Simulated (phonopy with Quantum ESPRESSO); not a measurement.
# How the atoms of BP vibrate

BP, hexagonal, space group P6₃mc (No. 186). Drawn are three of the zone-centre modes. The arrows give direction and relative size of each atom's displacement. Modes computed with LDA in Quantum ESPRESSO and phonopy by finite displacements in a 1 × 1 × 1 supercell.

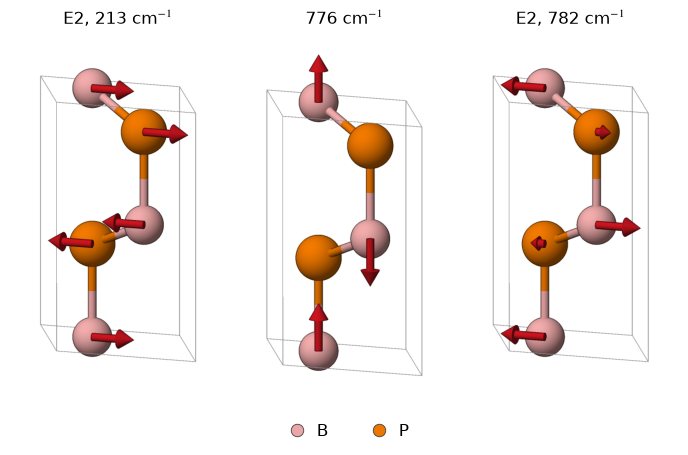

The E2 mode at 213 cm⁻¹ is twofold, so the motion can also point elsewhere; in it P has 76 % of the kinetic energy. The mode at 776 cm⁻¹: only B atoms move. The E2 mode at 782 cm⁻¹ is twofold, so the motion can also point elsewhere; in it B has 76 % of the kinetic energy.

BP normally takes another structure (F4̄3m).

Measured cost: 81 s on 2 threads of Arm Neoverse V1, shared host (Quantum ESPRESSO, forces on displaced supercells, LDA, BP, 4 atoms, k-mesh 9×9×4, supercell 1×1×1).

[This study's Quantum ESPRESSO runs used version 7.5.]
